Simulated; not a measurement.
Run report: C$_{20}$S, geometry relaxation (part 1 of 4)

- system: C$_{20}$S (slab, 21 atoms in the cell)
- method: DFT PBE, scalar-relativistic, plane waves, PAW, PAW set soft_1, spin-polarised

The structure derives from an entry of the Crystallography Open Database. The input holds or restrains some coordinates. Forces given for the steps count only the free coordinates.

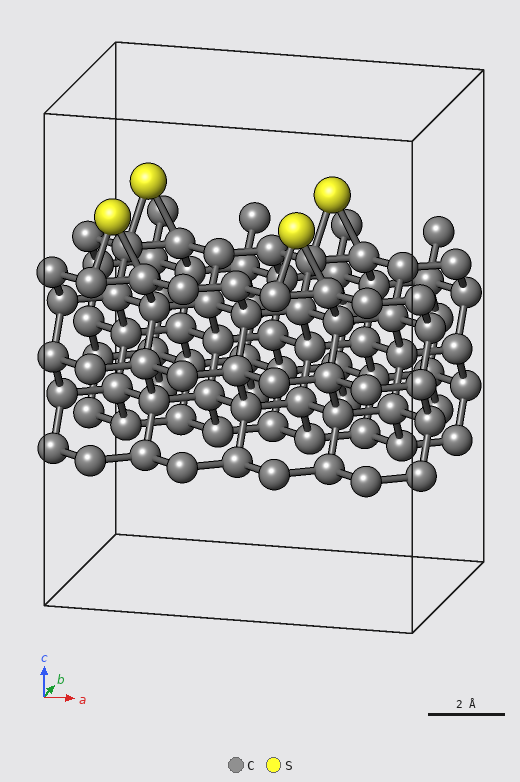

The starting structure (ball-and-stick view of the 2 × 2 repeat of the cell, with the vacuum cut short, seen slightly off an axis). An atom can appear more than once, as a periodic image. Near neighbours in the periodic cell (some may lie outside the picture): C has 3 C at 1.44 to 1.55 Å; C has 4 C at 1.48 to 1.60 Å; C has 3 C at 1.44 to 1.48 Å and 1 S at 1.83 to 1.88 Å; S has 2 C at 1.83 to 1.88 Å.

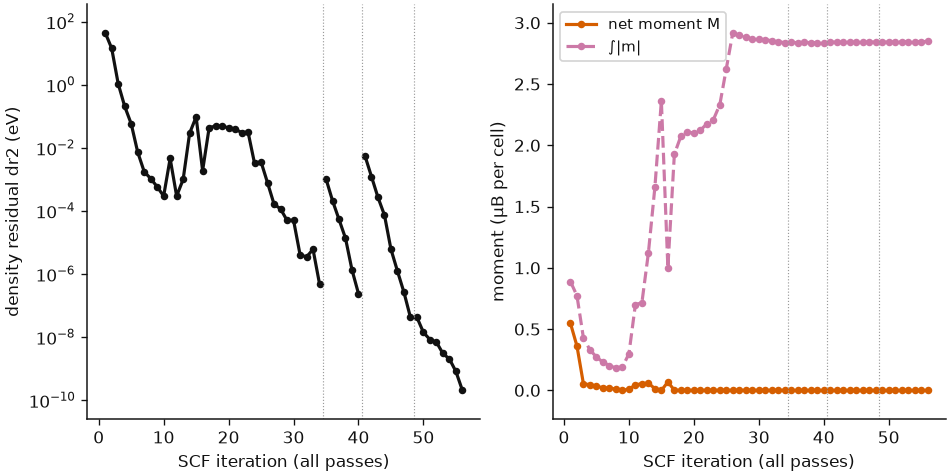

Convergence of the self-consistent field: density residual dr2 and magnetic moment against the SCF iteration. The dotted lines part the SCF passes of the relaxation: geometry steps, rejected trials and re-solves on a re-selected basis. The passes take 34, 6, 8 and 8 iterations. The net moment goes from 0.5 to 0.0 μB per cell.

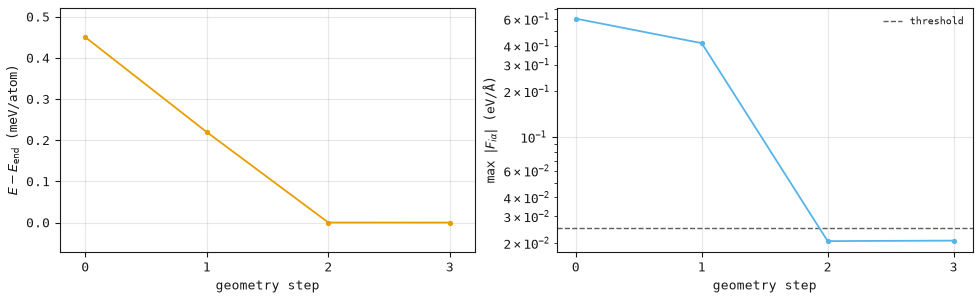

Progress of the restrained relaxation, step by step (the first geometry is step 0 here and step 1 in the log).

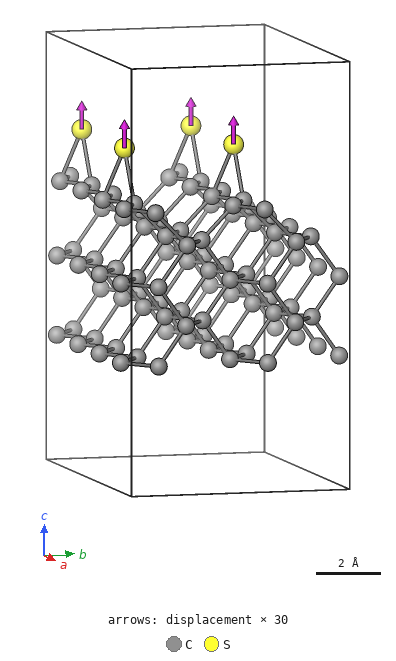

The starting structure with the displacements as pink arrows, magnified 30 times (ball-and-stick view of the 2 × 2 repeat of the cell, with the vacuum cut short, seen slightly off an axis). The energy falls by 0.5 meV per atom in 3 geometry steps. Largest force component: 0.6 eV/Å at the start, 0.021 eV/Å at the end. The atom that moves furthest is S21 (0.031 Å). C stays in place. The cell doesn't change. Among the contacts that change: C17–S21 1.827 → 1.855 Å, C20–S21 1.877 → 1.904 Å. (Atoms are counted from 1 in the order of the input.)

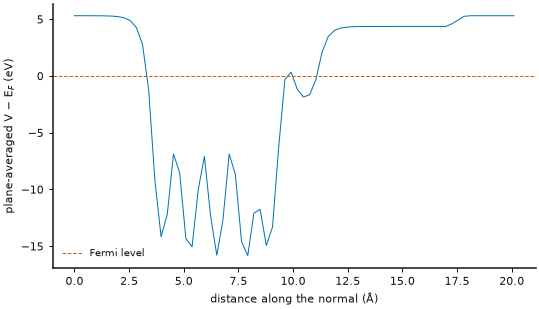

Plane average of the electrostatic potential energy of an electron across the cell, from the Fermi level. The vacuum level lies 4.35 eV above the Fermi level on the upper side and 5.30 eV on the lower.

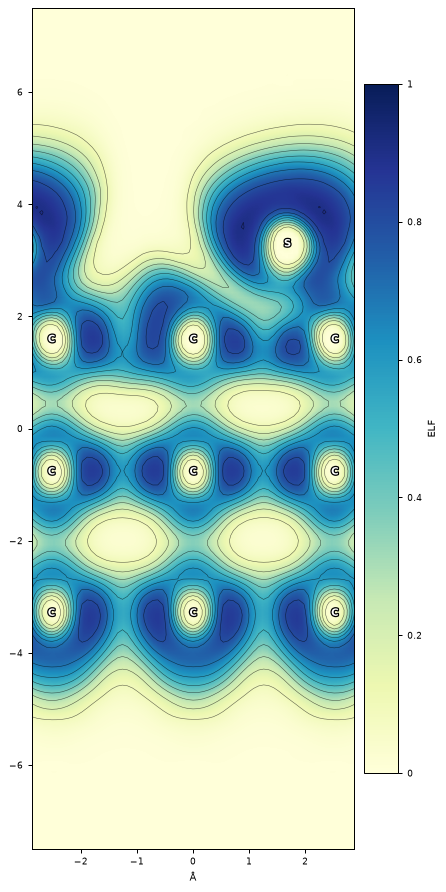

Electron localisation function on the (010) plane of the calculation cell, a cut from vacuum to vacuum. Atoms in the plane: C and S. C–S (1.90 Å): the ELF peaks at about 0.70 between the atoms. The fields are those of the smooth PAW valence density.

The input that produced these results follows, with the program's output.

## Input
```yaml
crystal:
  lattice:
    - [5.0509324483, 0.0, 0.0]
    - [0.0, 3.5715485855, 0.0]
    - [0.0, 0.0, 20.3790412018]
  atoms:
    - { symbol: C, position: [0.25, 0.0, 0.196280088] }
    - { symbol: C, position: [0.75, 0.0, 0.196280088] }
    - { symbol: C, position: [0.0, 0.25, 0.196280088] }
    - { symbol: C, position: [0.5, 0.25, 0.196280088] }
    - { symbol: C, position: [0.0, 0.5, 0.2582424296] }
    - { symbol: C, position: [0.5, 0.5, 0.2582424296] }
    - { symbol: C, position: [0.25, 0.75, 0.2582424296] }
    - { symbol: C, position: [0.75, 0.75, 0.2582424296] }
    - { symbol: C, position: [0.25, 0.0024640191, 0.3199149149] }
    - { symbol: C, position: [0.75, 0.0024640191, 0.3199149149] }
    - { symbol: C, position: [0.0, 0.2475359809, 0.3199149149] }
    - { symbol: C, position: [0.5, 0.2475359809, 0.3199149149] }
    - { symbol: C, position: [0.0, 0.5097084318, 0.3835991958] }
    - { symbol: C, position: [0.5, 0.5097084318, 0.3835991958] }
    - { symbol: C, position: [0.25, 0.7402915682, 0.3835991958] }
    - { symbol: C, position: [0.75, 0.7402915682, 0.3835991958] }
    - { symbol: C, position: [0.25, 0.0294931921, 0.4356947471] }
    - { symbol: C, position: [0.75, 0.0294931921, 0.4356947471] }
    - { symbol: C, position: [0.0, 0.2205068079, 0.4356947471] }
    - { symbol: C, position: [0.5, 0.2205068079, 0.4356947471] }
    - { symbol: S, position: [0.3333333333, 0.1961598587, 0.5178862924], spin: 2.0 }
basis:
  ecutwfc: 420
kpoints:
  mp_grid: { grid: [5, 8, 1] }
hamiltonian:
  xc: pbe
  pseudopotentials: { kind: paw, paw: { folder: soft_1 } }
scf:
  occupations: { method: gaussian, width: 0.05 }
output:
  forces: true
  eigenvalues: true
  populations: true
  write_density: true
  write_potential: true
  elf: true
  volumetric_format: npy
magnetization:
  spin_polarized: true
relax:
  adjacent_minimum: "off"
  f_tol: 0.025
  max_steps: 16
  constraints:
    - { sites: [0, 1, 2, 3, 4, 5, 6, 7, 8, 9, 10, 11, 12, 13, 14, 15, 16, 17, 18, 19] }
    - { sites: [20], fix: xy }
efield:
  axis: 3
  dipole_correction: true
  ramp_width: 0.04
```

Launched with:
```bash
dft run input.yaml --threads 2 --pin off --max-ram 6144MiB --backend cpu --events-out ev --progress --plain --runs-dir out
```

## The program's output
```
Engine: dft, x86_64-unknown-linux-gnu
Pseudopotentials: kind: paw
Pseudopotential: C, paw, valence charge 4, recommended cutoff 420 eV (normal), [file]
Pseudopotential: S, paw, valence charge 6, recommended cutoff 420 eV (normal), [file]
Functional definition: PBE
  parameter kappa = 0.804
  parameter beta = 0.06672455060314922
  exchange = pbe_x(kappa = kappa, mu = beta*pi^2/3)
  correlation = pbe_c(beta = beta)
Crystal: 21 atoms, lattice volume = 367.631 Å³
Basis set: ecut = 420 eV, 7175 PW (Γ), exchange–correlation on 72×48×288 points (8 copies of the dense FFT grid, shifted against one another)
Bands: 65, of which v1, the nominal top of the filled ones, is band 43 counted from 1 (42 counted from 0)
Symmetry: 1 space group operations
k-points: 21 of 40 (time reversal used)
Non-local potential: C, projectors of the file, l = 0: 2, l = 1: 2, l = 2: 1
Non-local potential: S, projectors of the file, l = 0: 2, l = 1: 2, l = 2: 1
PAW form: soft (Blöchl's): semilocal exchange-correlation on the pseudo side does not see the compensation charge
PAW one-centre angular grid: C, 110 points (default); XC on 64 Gauss nodes
PAW one-centre angular grid: S, 110 points (default); XC on 64 Gauss nodes
Initial density: superposition of atomic densities (neutral atoms: chi_scale 0, normalization atom)
Starting moments: Σ|m| = 2 μB on 1 of 21 sites
Initial wavefunctions: pseudopotential atomic-orbital guess
Functional: x = pbe(κ = 0.804, μ = 0.2195149727645171), c = pbe(β = 0.06672455060314922)
```

Timing: the PBE relaxation behind this (21 atoms in its input) took 3.3 min (wall time) on 2 threads of Intel Xeon 6975P-C (Granite Rapids), with a peak memory of 1.2 GiB. The host was shared with other jobs. The program was a development build.
